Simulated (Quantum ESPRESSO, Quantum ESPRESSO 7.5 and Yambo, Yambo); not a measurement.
**MoSe2 (2H monolayer): one start, several treatments of the self-energy**

Aim: compare treatments of exchange, screening and correlation for the gap of MoSe2 (2H monolayer).

Program: Quantum ESPRESSO 7.5 and Yambo 5.3.0. Level of theory: PBE and many-body steps on it, plane waves. Results are calculated unless marked as measured.

**What was measured.**

- Gap 1.643 eV: optical gap, A:1s exciton energy at zero field; optical transmission; 4 K; monolayer (exfoliated monolayer encapsulated in hBN) (“Revealing exciton masses and dielectric properties of monolayer semiconductors with high magnetic fields”, 2019, pmc:6744484).

- Gap 2.25 ± 0.05 eV: electronic gap from STS (direct at K); may be an upper bound; STS dI/dV band-edge fitting; monolayer on HOPG (“Molecular-beam epitaxy of monolayer and bilayer WSe2: A scanning tunneling microscopy/spectroscopy study and deduction of exciton binding energy”, 2015, arxiv:1506.04460).

- Gap 2.06 eV: single-particle (transport) gap; ionic liquid gated transistor threshold voltages; monolayer (exfoliated monolayer on SiO2/Si under ionic liquid) (“Semiconducting van der Waals Interfaces as Artificial Semiconductors”, 2018, arxiv:1807.08282).

- Gap 1.639 ± 0.0006 eV: optical gap, A:1s exciton energy; sum frequency generation spectroscopy; monolayer (exfoliated monolayer encapsulated in hBN on SiO2/Si, low temperature) (“3D hydrogen-like screening effect on excitons in hBN-encapsulated monolayer transition metal dichalcogenides”, 2024, pmc:11549476).

- Gap 2.18 eV: direct optical gap from Tauc plot (alpha^2), 1 ML; spectroscopic ellipsometry, Tauc plot; 300 K; monolayer (1 ML MBE film on graphenized SiC, in UHV) on bilayer graphene on 6H-SiC (“Temperature dependence of band gap in MoSe2 grown by molecular beam epitaxy”, 2017, pmc:5557720).

This is a selection; 31 further reports are not listed.

## 1. The structure

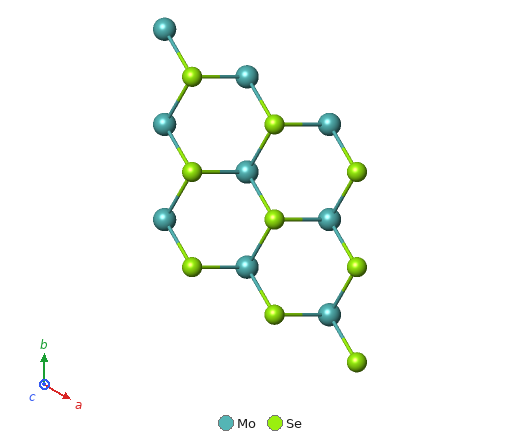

The starting structure, seen from above (molybdenum teal, selenium green). 3×3×1 cells are drawn.

The cell holds 3 atoms: 1 Mo and 2 Se. Cell: a = 3.321 Å, b = 3.321 Å, c = 16.000 Å, α = 90.0°, β = 90.0°, γ = 120.0°. Vacuum lies along c.

The structure was relaxed with PBE. The runs that relaxed it are not among those shown.

## 2. Empty states on the mesh, 9×9×1 mesh, 234 bands

This step: Quantum ESPRESSO 7.5; DFT, PBE, plane waves, norm-conserving pseudopotentials.

The sums over transitions need many empty states on a uniform mesh; this step solves for them.

Input file pw.in:

```
&control
  calculation = 'nscf'
  prefix = 'x'
  outdir = 'o'
  pseudo_dir = 'pseudo'
/
&system
  ibrav = 0
  nat = 3
  ntyp = 2
  ecutwfc = 104.0
  nbnd = 234
  force_symmorphic = .true.
/
&electrons
  conv_thr = 1e-9
  electron_maxstep = 80
  diago_full_acc = .true.
  diago_thr_init = 5e-6
/
ATOMIC_SPECIES
  Mo 95.95 Mo.upf
  Se 78.971 Se.upf
CELL_PARAMETERS angstrom
  3.3211704779 0.0000000000 0.0000000000
  -1.6605852390 2.8762180041 0.0000000000
  0.0000000000 0.0000000000 16.0000000000
ATOMIC_POSITIONS crystal
  Mo 0.3333333333 0.6666666667 0.5000000000
  Se 0.6666666667 0.3333333333 0.6043208379
  Se 0.6666666667 0.3333333333 0.3956791621
K_POINTS automatic
  9 9 1 0 0 0
```

On the command line:

```console
$ OMP_NUM_THREADS=1 mpirun -n 8 pw.x -nk 4 -in pw.in > pw.out
```

Log:

```text
Program PWSCF v.7.5 starts

     This program is part of the open-source Quantum ESPRESSO suite
     for quantum simulation of materials; please cite
         "P. Giannozzi et al., J. Phys.:Condens. Matter 21 395502 (2009);
         "P. Giannozzi et al., J. Phys.:Condens. Matter 29 465901 (2017);
         "P. Giannozzi et al., J. Chem. Phys. 152 154105 (2020);
     in publications or presentations arising from this work. More details at

     Atomic positions and unit cell read from directory:
     o/x.save/

     Message from routine setup:
[...]
-205.7309-205.7309-145.2297-145.2297-145.2297-145.2297-145.1754-145.1754
[...]
25.3454  25.8357  25.9308  26.8972  27.6584  27.7716  27.8966  28.7531
     [... 18 further rows ...]
    68.4153  68.6275  69.4420  69.4553  69.4683  69.8234  70.1962  70.3661
    70.4150  70.6584

          k = 0.0000 0.3849 0.0000 ( 18458 PWs)   bands (ev):

     [... further k-points ...]

     highest occupied, lowest unoccupied level (ev):     1.9970    3.4435

     XML data file, pseudopotentials, collected wavefunctions

=------------------------------------------------------------------------------=
   JOB DONE.
=------------------------------------------------------------------------------=
```

Elapsed: 72 s, on 8 MPI ranks of Arm Neoverse V2, shared host; peak memory 1.9 GiB; 9.5 min of CPU time.

This step gave:

* gap: 1.446 eV
* k of the valence top: 0.3333, 0.3333, 0
* k of the conduction bottom: 0.3333, 0.3333, 0
* least direct gap: 1.446 eV
* k points computed: 12
* lowest point of the top converged band, above the valence top: 67.2262 eV

On this mesh the gap is 1.446 eV.

The density comes from a self-consistent run that is not shown.

## 3. Conversion and set-up

This step: Yambo 5.3.0; conversion and set-up on PBE, plane waves, norm-conserving pseudopotentials.

The states are converted to the many-body program's format and the q mesh is built.

On the command line:

```console
$ (cd o/x.save; p2y > p2y.log; mv SAVE ../..); yambo > setup.log
```

Log:

```text
 Yambo, version 5.3.0

 [02] CORE Variables Setup
 =========================

  [02.01] Unit cells
  ==================

  Cell kind             :  HCP
  Atoms in the cell     :  Mo  Se
  number of Mo atoms    :  1
  number of Se atoms    :  2

  List of atomic masses
  Mass of Mo    :  95.95000
  Mass of Se    :  78.97100

  List of atomic coordinates    : [cc]
  Mo1       : -0.37680E-09   3.6235       15.118      order 1
  Se1       :   3.13805   1.81175  18.27201  order 2
  Se2       :   3.13805   1.81175  11.96360  order 3

[...]
K/Q-points units:
 rlu = crystal or reduced units; cc = cartesian coordinates; iku = interal k-units

 Q [ 1]         [rlu]:  0.000000  0.000000  0.000000
 Q [ 2]         [rlu]:  0.11456E-16  0.11111       0.0000
 Q [ 3]         [rlu]:  0.22913E-16  0.22222       0.0000
[...]
Q [ 8]         [rlu]:  0.111111  0.333333  0.000000
 Q [ 9]         [rlu]:  0.111111  0.444444  0.000000
 Q [10]         [rlu]:  0.222222  0.222222  0.000000
 Q [11]         [rlu]:  0.222222  0.333333  0.000000
 Q [12]         [rlu]:  0.333333  0.333333  0.000000

  [03.01] X indexes
  =================

   [03.01.01] Sigma indexes
   ========================

 [06] Game Over & Game summary
```

Hardware: 1 MPI rank.

## 4. G0W0, Godby-Needs plasmon pole

G0W0 replaces the xc potential by the self-energy, built once from these orbitals. Only a window of levels is corrected, while the sums run over the empty bands that the input names.

This step: G0W0 on PBE, plane waves, norm-conserving pseudopotentials.

Input file gw2.in:

```
HF_and_locXC
gw0
dyson
ppa
em1d
rim_cut
rim_w
RandQpts= 3000000
RandGvec= 100 RL
CUTGeo= "slab z"
RandGvecW= 9 RL
EXXRLvcs= 104 Ry
VXCRLvcs= 416 Ry
Chimod= "HARTREE"
% BndsRnXp
 1 | 125 |
%
NGsBlkXp= 8 Ry
% LongDrXp
 1 | 1 | 0 |
%
% GbndRnge
 1 | 125 |
%
DysSolver= "n"
ExtendOut
PPAPntXp= 27.21138 eV
% QPkrange
 12 | 12 | 30 | 33 |
 1 | 1 | 30 | 33 |
%
```

On the command line:

```console
$ OMP_NUM_THREADS=1 mpirun -n 8 yambo -F gw2.in -J gw2 -C gw2 > gw2.log
```

Log:

```text
 Yambo, version 5.3.0

 [02] CORE Variables Setup
 =========================

  [... cell, symmetries and grids as in the set-up ...]

  [02.05] Energies & Occupations
  ==============================

  [X] === General ===
  [X] Electronic Temperature                        :  0.000000  0.000000 [eV K]
  [X] Bosonic    Temperature                        :  0.000000  0.000000 [eV K]
  [X] Finite Temperature mode                       : no
  [X] El. density                                   :  0.40566E+24 [cm-3]
  [X] Fermi Level                                   :  1.997036 [eV]

  [X] === Gaps and Widths ===
  [X] Conduction Band Min                           :  1.446419 [eV]
  [X] Valence Band Max                              :  0.000000 [eV]
  [X] Filled Bands                                  :  31
  [X] Empty Bands                                   :   32  234
  [X] Direct Gap                                    :  1.446419 [eV]
  [X] Direct Gap localized at k                     :  12
  [X] Indirect Gap                                  :  1.446419 [eV]
  [X] Indirect Gap between kpts                     :  12  12
  [X] Last valence band width                       :  0.975151 [eV]
  [X] 1st conduction band width                     :  1.376861 [eV]

 [03] Transferred momenta grid and indexing
 ==========================================

 IBZ Q-points                                      :  12
 BZ  Q-points                                      :   81

 K/Q-points units:
 rlu = crystal or reduced units; cc = cartesian coordinates; iku = interal k-units

 Q [ 1]         [rlu]:  0.000000  0.000000  0.000000
 Q [ 2]         [rlu]:  0.11456E-16  0.11111       0.0000
 Q [ 3]         [rlu]:  0.22913E-16  0.22222       0.0000
 Q [ 4]         [rlu]:  0.34369E-16  0.33333       0.0000
 Q [ 5]         [rlu]:  0.45826E-16  0.44444       0.0000
 Q [ 6]         [rlu]:  0.111111  0.111111  0.000000
 Q [ 7]         [rlu]:  0.111111  0.222222  0.000000
 Q [ 8]         [rlu]:  0.111111  0.333333  0.000000
 Q [ 9]         [rlu]:  0.111111  0.444444  0.000000
 Q [10]         [rlu]:  0.222222  0.222222  0.000000
 Q [11]         [rlu]:  0.222222  0.333333  0.000000
 Q [12]         [rlu]:  0.333333  0.333333  0.000000

 [04] Coloumb potential Random Integration (RIM)
 ===============================================

 Performing RIM of v_slab

  [04.01] RIM initialization
  ==========================

  * Diagonal components only detected *

  8 x (sBL volume)        :  0.023753 [a.u.]
  sBZ random points       :  3000000
  Points outside the sBZ  :  24000829
  RL volume               :  0.240497 [a.u.]
  Integrated volume       :  0.240489 [a.u.]

  [04.02] RIM integrals
  =====================

  Gamma point sphere radius             :  0.030159 [a.u.]
  Points outside the sphere             :  2398884
  [Int_sBZ(q=0) 1/q^2]*(Vol_sBZ)^(-1/3) =:  7.337987
                                 should be <:  7.795600

  Summary of Coulomb integrals for non-metallic bands |Q|[au] RIM/Bare

  Q [1] 0.100000E-4 0.941299 * Q [2] 0.128445 0.935477
  Q [6] 0.222473 1.003071 * Q [3] 0.256890 1.009674
  Q [7] 0.339833 1.012999 * Q [4] 0.385335 1.012107
  Q [10] 0.444946 1.010218 * Q [8] 0.463114 1.009688
  Q [5] 0.513779 1.008249 * Q [11] 0.559878 1.007067
  Q [9] 0.588608 1.006467 * Q [12] 0.667419 1.005062
  Non-periodic chartesian directions : none
  Optical renormalization            :  30.23562 [au]
  Polarizability dimension           : length

 [05] Coloumb potential CutOffslab
 =================================

 Cut directionsZ
 Slab Cutoff:Z
 Symmetry test passed : yes

 [WARNING] [Xp] User bands 1-125 break level degeneracy

 [06] Dipoles
 ============

  [06.01] Setup: observables and procedures
  =========================================

  [WARNING] [x,Vnl] slows the Dipoles computation. To neglect it rename the ns.kb_pp file

 [07] Dynamic Dielectric Matrix (PPA)
 ====================================

 [SLK-Inversion]  Pools        :  2
 [SLK-Inversion]  BLACS grid   :  2  2

[...]
<31|nlXC|31> = -16.52800 -0.24625E-17 <31|lXC|31> = -15.56059 -0.37763E-15
 <32|nlXC|32> = -12.07961 -0.25420E-18 <32|lXC|32> = -16.39095  0.000000
 <33|nlXC|33> = -12.07960  0.14987E-17 <33|lXC|33> = -16.39094 -0.18882E-15

  Corrections @ K [12] :  [eV]
 <30|nlXC|30> = -18.13597 -0.49943E-17 <30|lXC|30> = -15.42089 -0.18882E-15
 <31|nlXC|31> = -16.76031  0.30785E-17 <31|lXC|31> = -16.41580 -0.28323E-15
 <32|nlXC|32> = -13.47186 -0.10244E-17 <32|lXC|32> = -17.54624 -0.16964E-16
 <33|nlXC|33> = -10.98165 -0.69879E-18 <33|lXC|33> = -15.65452 -0.33043E-15

  [08.01] Hartree-Fock occupations report
  =======================================

  [Hartree-Fock] === General ===
  [Hartree-Fock] Electronic Temperature             :  0.000000  0.000000 [eV K]
  [Hartree-Fock] Bosonic    Temperature             :  0.000000  0.000000 [eV K]
  [Hartree-Fock] Finite Temperature mode            : no
  [Hartree-Fock] El. density                        :  0.40566E+24 [cm-3]
  [Hartree-Fock] Fermi Level                        :  1.997036 [eV]

  [Hartree-Fock] === Gaps and Widths ===
  [Hartree-Fock] Conduction Band Min                :  1.669109 [eV]
  [Hartree-Fock] Valence Band Max                   : -0.241930 [eV]
  [Hartree-Fock] Filled Bands                       :  31
  [Hartree-Fock] Empty Bands                        :   32  234
  [Hartree-Fock] Direct Gap                         :  1.973912 [eV]
  [Hartree-Fock] Direct Gap localized at k          :  11
  [Hartree-Fock] Indirect Gap                       :  1.911038 [eV]
  [Hartree-Fock] Indirect Gap between kpts          :  11   7
  [Hartree-Fock] Last valence band width            :  0.979248 [eV]
  [Hartree-Fock] 1st conduction band width          :  5.465506 [eV]

 [09] Dyson equation: Newton solver
 ==================================

  [09.01] RIM-W interpolation
  ===========================

  [WARNING] RIM-W works only for 2D semiconductors with slab cutoff
  Found compatible q grid: 2D
  q_min[ 1 ]:  0.11111      0.56752E-11   0.0000     [rlu]
   0.111111  0.055556  0.000000 [iku]
  q_min[ 2 ]:  0.11456E-16  0.11111       0.0000     [rlu]
   0.11456E-16  0.11111       0.0000     [iku]
  G-vectors :   9
  G-vectors loaded:   61
  Number of interpolated frequencies:  2

  Evaluating coefficients q = 0
  Evaluating coefficients q = 0

  [09.02] RIM-W integrals
  =======================

  8 x (sBL volume)        :  0.023753 [a.u.]
  sBZ random points       :  3000000
  Points outside the sBZ  :  24000829
  RL volume               :  0.240497 [a.u.]
  Integrated volume       :  0.240489 [a.u.]

  [09.03] RIM integrals
  =====================

  Comparison between head Wc = W - v averages: < Wc > [au] RIM-W/RIM

   < -Wc [Q = 1] > 0.293884E-1 0.486670E-4 * < -Wc [Q = 2] > 0.005479 0.005373
   < -Wc [Q = 3] > 0.001164 0.001148 * < -Wc [Q = 4] > 0.424861E-3 0.421290E-3
   < -Wc [Q = 5] > 0.200500E-3 0.199408E-3 * < -Wc [Q = 6] > 0.001641 0.001614
   < -Wc [Q = 7] > 0.584669E-3 0.579069E-3 * < -Wc [Q = 8] > 0.264328E-3 0.262800E-3
   < -Wc [Q = 9] > 0.139143E-3 0.138573E-3 * < -Wc [Q = 10] > 0.293969E-3 0.292253E-3
   < -Wc [Q = 11] > 0.160047E-3 0.159424E-3 * < -Wc [Q = 12] > 0.987770E-4 0.984903E-4

  Comparison between head Wc = W - v averages: < Wc > [au] RIM-W/RIM

   < -Wc [G = 1,G`=0] > 0.293884E-1 0.486670E-4 * < -Wc [G = 2,G`=0] >-0.001262 0.000000
   < -Wc [G = 3,G`=0] >-0.001262 0.000000 * < -Wc [G = 4,G`=0] >-0.202297E-4  0.00000
   < -Wc [G = 5,G`=0] >-0.202297E-4  0.00000 * < -Wc [G = 6,G`=0] > 0.105639E-3  0.00000
   < -Wc [G = 7,G`=0] > 0.105639E-3  0.00000 * < -Wc [G = 8,G`=0] >-0.980543E-5  0.00000
   < -Wc [G = 9,G`=0] >-0.980543E-5  0.00000

 [10] G0W0 (W PPA)
 =================

 [  GW  ] Bands range     :    1  125
 [GW/PPA] G damping       :  0.100000 [eV]

 QP @ state[ 1 ] K range:  1  1
 QP @ state[ 1 ] b range:   30   33
 QP @ state[ 2 ] K range:  12  12
 QP @ state[ 2 ] b range:   30   33

  Sc/G bands                                       :    1  125
  Sc/G damping                                     :  0.100000 ev
  Sc bands terminator                              : no
  Sx RL components                                 :  18453

  QP @ state[ 1 ] K range                          :  1  1
  QP @ state[ 1 ] b range                          :   30   33
  QP @ state[ 2 ] K range                          :  12  12
  QP @ state[ 2 ] b range                          :   30   33
  GF energies kind                                 : Perdew, Burke & Ernzerhof(X)+Perdew, Burke & Ernzerhof(C)
  GF WF`s kind                                     : Perdew, Burke & Ernzerhof(X)+Perdew, Burke & Ernzerhof(C)
  Xs energies kind                                 : Perdew, Burke & Ernzerhof(X)+Perdew, Burke & Ernzerhof(C)
  Xs WF`s kind                                     : Perdew, Burke & Ernzerhof(X)+Perdew, Burke & Ernzerhof(C)

 [14] Game Over & Game summary
```

Hardware: 8 MPI ranks.

This step gave:

| Item | Value |
| --- | --- |
| G0W0 gap on the points computed | 2.276 eV |
| starting gap on the mesh | 1.446 eV |
| k of the valence top | 0.3333, 0.3333, 0 |
| k of the conduction bottom | 0.3333, 0.3333, 0 |
| least direct G0W0 gap on the computed points | 2.276 eV |
| Z at the valence top | 0.7445 |
| Z at the conduction bottom | 0.7390 |

The gap on the mesh goes from 1.45 eV to 2.28 eV, a correction of +0.83 eV.

(Continued in part 2 of 2.)

[Paths, hosts, dates, memory and timing lines, banners, echoed tables and standing remarks are left out of the program output.]

[Logs are printed without paths, hosts, clocks, repeated set-up lines and the standing remarks that a program may print on its own settings, such as how far it seeks lower states.]

[Runs of the session that timed out or met a known fault of the program may be left out.]

[Hosts, paths, dates, database ids (printed as entryN), source tags and the programs' standing remarks are cut or masked in the printed files.]
